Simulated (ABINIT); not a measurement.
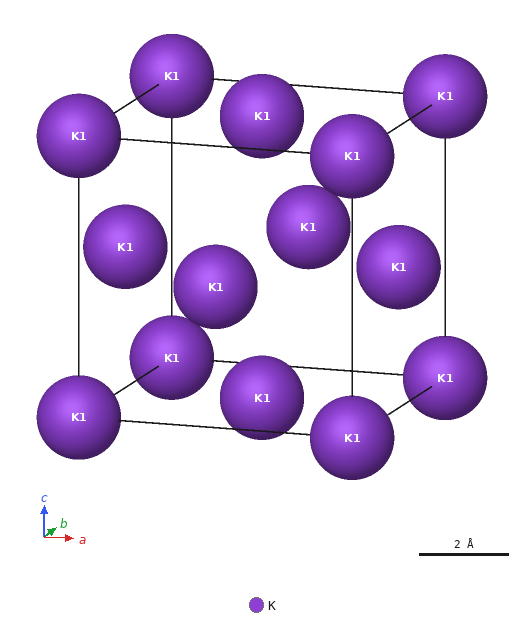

Fig. 1: The structure (spheres-only view of the cell 4 times as large as that of the calculation, set on its symmetry axes, seen slightly off an axis; atoms are numbered from 1 in the order of the input). An atom can appear more than once, as a periodic image.

# Phonons q calculation of K (part 1 of 2)

K (1 atom in the cell), computed with Kohn-Sham DFT of a periodic cell, PBEsol, JTH PAW PBE v2.0, no spin polarisation (ABINIT 10.8.3).

The structure derives from a Materials Project entry.

## Input file
```
# Datasets
ndtset 2

# Pseudopotentials
pp_dirpath "./"
pseudos "K.GGA_PBE-JTH.xml"

# Structure
acell 8.7593840266 8.7593840266 8.7593840266
rprim
     0.0000000000     0.7071067812     0.7071067812
     0.7071067812     0.0000000000     0.7071067812
     0.7071067812     0.7071067812     0.0000000000
ntypat 1
znucl 19
natom 1
typat 1
chkprim 0
chksymtnons 0
tolsym 1.0e-6
xred
            0.0            0.0            0.0

# Plane-wave basis
ecut 435.382180 eV
pawecutdg 32.0
pawxcdev 0
ecutsm 0.5

# k points
ngkpt 8 8 8
nshiftk 1
shiftk 0.0 0.0 0.0

# Exchange and correlation
ixc -116133

# Bands and occupations
nband 13
occopt 4
tsmear 0.00499791

# SCF cycle
nstep 80

# Output
prteig 0
prtebands 0
prtwf 0
prtden 0
prtpot 0

# Dataset 1: ground state
kptopt1 1
tolvrs1 1.0e-11
prtwf1 1
tolwfr1 1.0e-14
nbdbuf1 4
nline1 6

# Dataset 2: atomic displacements at q = 0.375 0.375 0.75
rfphon2 1
rfatpol2 1 1
rfdir2 1 1 1
getwfk2 1
kptopt2 3
nqpt2 1
qpt2 3/8 3/8 3/4
tolvrs2 1.0e-8
```

Run as:
```bash
abinit run.abi > log 2>&1
```

## The program's output
```
.Version 10.8.3 of ABINIT
 DATASET    1 : space group Fm -3 m (#225); Bravais cF (face-center cubic)
================================================================================
 Values of the parameters that define the memory need for DATASET  1.
     intxc =       0    ionmov =       0      iscf =      17    lmnmax =      13
     lnmax =       5     mgfft =      32  mpssoang =       3    mqgrid =    3001
     natom =       1  nloc_mem =       2    nspden =       1   nspinor =       1
    nsppol =       1      nsym =      48    n1xccc =       1    ntypat =       1
    occopt =       4   xclevel =       2
       mpw =        1475          nfft =       32768          nkpt =          29
 PAW method is used; the additional fine FFT grid is defined by:
   mgfftf=        48    nfftf =    110592
================================================================================
================================================================================

 DATASET    2 : space group Fm -3 m (#225); Bravais cF (face-center cubic)
================================================================================
 Values of the parameters that define the memory need for DATASET  2 (RF).
     intxc =       0      iscf =       7    lmnmax =      13     lnmax =       5
     mgfft =      36  mpssoang =       3    mqgrid =    3001     natom =       1
  nloc_mem =       2    nspden =       1   nspinor =       1    nsppol =       1
      nsym =      48    n1xccc =       1    ntypat =       1    occopt =       4
   xclevel =       2
      nfft =       46656          nkpt =         512
================================================================================
================================================================================

--------------------------------------------------------------------------------
------------- Echo of variables that govern the present computation ------------
--------------------------------------------------------------------------------
 -outvars: echo values of preprocessed input variables --------
            acell      8.7593840266E+00  8.7593840266E+00  8.7593840266E+00 Bohr
              amu      3.90983000E+01
          chkprim           0
      chksymtnons           0
             ecut      1.60000000E+01 Hartree
           ecutsm      5.00000000E-01 Hartree
           getwfk1          0
           getwfk2          1
             iscf1         17
             iscf2          7
                       outvar_i_n : Printing only first  50 k-points.
              ixc     -116133
           jdtset        1    2
                       outvar_i_n : Printing only first  50 k-points.
           kptopt1          1
           kptopt2          3
         kptrlatt        8    0    0      0    8    0      0    0    8
          kptrlen      7.00750722E+01
            natom           1
            nband1         13
            nband2         13
           nbdbuf1          4
           nbdbuf2          2
           ndtset           2
            ngfft1         32      32      32
            ngfft2         36      36      36
          ngfftdg          48      48      48
             nkpt1         29
             nkpt2        512
            nline1          6
            nline2          4
             nqpt1          0
             nqpt2          1
            nstep          80
             nsym          48
           ntypat           1
                       prtocc : prtvol=0, do not print more k-points.
           occopt           4
        optdriver1          0
        optdriver2          1
        pawecutdg      3.20000000E+01 Hartree
         pawxcdev           0
           prtden           0
        prtebands           0
           prteig           0
            prtwf1          1
            prtwf2          0
              qpt1     0.00000000E+00  0.00000000E+00  0.00000000E+00
              qpt2     3.75000000E-01  3.75000000E-01  7.50000000E-01
           rfphon1          0
           rfphon2          1
            rprim      0.0000000000E+00  7.0710678120E-01  7.0710678120E-01
                       7.0710678120E-01  0.0000000000E+00  7.0710678120E-01
                       7.0710678120E-01  7.0710678120E-01  0.0000000000E+00
          spgroup         225
           tolsym      1.00000000E-06
           tolvrs1     1.00000000E-11
           tolvrs2     1.00000000E-08
           tolwfr1     1.00000000E-14
           tolwfr2     0.00000000E+00
           tsmear      4.99791000E-03 Hartree
            typat      1
           useylm           1
                       outvars : Printing only first  50 k-points.
            znucl       19.00000

================================================================================

 chkinp: Checking input parameters for consistency, jdtset=   1.

 chkinp: Checking input parameters for consistency, jdtset=   2.

================================================================================
== DATASET  1 ==================================================================

--- !DatasetInfo
iteration_state: {dtset: 1, }
dimensions: {natom: 1, nkpt: 29, mband: 13, nsppol: 1, nspinor: 1, nspden: 1, mpw: 1475, }
cutoff_energies: {ecut:  16.0, pawecutdg:  32.0, }
electrons: {nelect:   9.00000000E+00, charge:   0.00000000E+00, occopt:   4.00000000E+00, tsmear:   4.99791000E-03, }
meta: {optdriver: 0, ionmov: 0, optcell: 0, iscf: 17, paral_kgb: 0, }
...

 Real(R)+Recip(G) space primitive vectors, cartesian coordinates (Bohr,Bohr^-1):
 R(1)=  0.0000000  6.1938198  6.1938198  G(1)= -0.0807256  0.0807256  0.0807256
 R(2)=  6.1938198  0.0000000  6.1938198  G(2)=  0.0807256 -0.0807256  0.0807256
 R(3)=  6.1938198  6.1938198  0.0000000  G(3)=  0.0807256  0.0807256 -0.0807256
 Unit cell volume ucvol=  4.7523203E+02 bohr^3
 Angles (23,13,12)=  6.00000000E+01  6.00000000E+01  6.00000000E+01 degrees

 Coarse grid specifications (used for wave-functions):

 getcut: wavevector=  0.0000  0.0000  0.0000  ngfft=  32  32  32
         ecut(hartree)=     16.000   => boxcut(ratio)=   2.02886

 Fine grid specifications (used for densities):

 getcut: wavevector=  0.0000  0.0000  0.0000  ngfft=  48  48  48
         ecut(hartree)=     32.000   => boxcut(ratio)=   2.15193

--- Pseudopotential description ------------------------------------------------
- pspini: atom type   1  psp file is ./K.GGA_PBE-JTH.xml
 Pseudopotential format is: paw10
 basis_size (lnmax)=  5 (lmn_size= 13), orbitals=   0   0   1   1   2
 Spheres core radius: rc_sph= 2.10865939
 Shapefunction is SIN type: shapef(r)=[sin(pi*r/rshp)/(pi*r/rshp)]**2
 Radius for shape functions =  2.00653367
 Compensation charge density is not taken into account in XC energy/potential

   1.15077056E+02                                ecore*ucvol(ha*bohr**3)
--------------------------------------------------------------------------------

================================================================================

--- !BeginCycle
iteration_state: {dtset: 1, }
solver: {iscf: 17, nstep: 80, nline: 6, wfoptalg: 10, }
tolerances: {tolwfr: 1.00E-14, tolvrs: 1.00E-11, }
...

     iter   Etot(hartree)      deltaE(h)  residm     nres2
 ETOT  1  -28.321434991191    -2.832E+01 2.131E-01 7.075E+00
 ETOT  2  -28.477420194167    -1.560E-01 2.938E-04 5.012E+00
 ETOT  3  -28.471262208370     6.158E-03 5.809E-05 1.577E+00
 ETOT  4  -28.469991309666     1.271E-03 1.241E-05 5.669E-01
 ETOT  5  -28.469249109168     7.422E-04 9.586E-06 5.062E-02
 ETOT  6  -28.469211634609     3.747E-05 3.965E-06 7.146E-03
 ETOT  7  -28.469208096041     3.539E-06 1.036E-07 4.244E-03
 ETOT  8  -28.469203760675     4.335E-06 4.917E-08 8.495E-04
 ETOT  9  -28.469202638166     1.123E-06 2.205E-08 3.078E-05
 ETOT 10  -28.469202647952    -9.786E-09 8.916E-09 2.122E-05
 ETOT 11  -28.469202628572     1.938E-08 4.380E-10 8.147E-06
 ETOT 12  -28.469202622085     6.486E-09 3.140E-10 3.635E-08
 ETOT 13  -28.469202622369    -2.842E-10 3.307E-12 1.548E-07
 ETOT 14  -28.469202622234     1.351E-10 4.627E-12 6.631E-09
 ETOT 15  -28.469202622242    -8.228E-12 7.645E-13 6.413E-09
 ETOT 16  -28.469202622235     6.985E-12 2.181E-13 4.481E-10
 ETOT 17  -28.469202622235     3.268E-13 2.333E-14 7.342E-11
 ETOT 18  -28.469202622235    -5.684E-14 9.970E-15 3.121E-11
 ETOT 19  -28.469202622235    -2.274E-13 9.986E-15 1.196E-12

 At SCF step   19  max residual=  9.99E-15 < tolwfr=  1.00E-14 AND nres2   =  1.20E-12 < tolvrs=  1.00E-11 =>converged.

 Cartesian components of stress tensor (hartree/bohr^3)
  sigma(1 1)= -1.51011375E-06  sigma(3 2)=  0.00000000E+00
  sigma(2 2)= -1.51011375E-06  sigma(3 1)=  0.00000000E+00
  sigma(3 3)= -1.51011375E-06  sigma(2 1)=  0.00000000E+00

--- !ResultsGS
iteration_state: {dtset: 1, }
comment   : Summary of ground state results
lattice_vectors:
- [  0.0000000,   6.1938198,   6.1938198, ]
- [  6.1938198,   0.0000000,   6.1938198, ]
- [  6.1938198,   6.1938198,   0.0000000, ]
lattice_lengths: [   8.75938,    8.75938,    8.75938, ]
lattice_angles: [ 60.000,  60.000,  60.000, ] # degrees, (23, 13, 12)
lattice_volume:   4.7523203E+02
convergence: {deltae: -2.274E-13, res2:  1.196E-12, residm:  9.986E-15, diffor: null, }
etotal    :  -2.84692026E+01
entropy   :   0.00000000E+00
fermie    :   4.01431166E-02
cartesian_stress_tensor: # hartree/bohr^3
- [ -1.51011375E-06,   0.00000000E+00,   0.00000000E+00, ]
- [  0.00000000E+00,  -1.51011375E-06,   0.00000000E+00, ]
- [  0.00000000E+00,   0.00000000E+00,  -1.51011375E-06, ]
pressure_GPa:   4.4429E-02
xred      :
- [  0.0000E+00,   0.0000E+00,   0.0000E+00,  K]
cartesian_forces: # hartree/bohr
- [ -0.00000000E+00,  -0.00000000E+00,  -0.00000000E+00, ]
force_length_stats: {min:   0.00000000E+00, max:   0.00000000E+00, mean:   0.00000000E+00, }
...

 Integrated electronic density in atomic spheres:
 ------------------------------------------------
 Atom  Sphere_radius  Integrated_density
    1        2.10866          7.14401109

================================================================================

 ----iterations are completed or convergence reached----
```

A run of the ABINIT calculation behind this took 14 min of wall time on one thread of Arm Neoverse V1. The host was shared, so the time is rough.
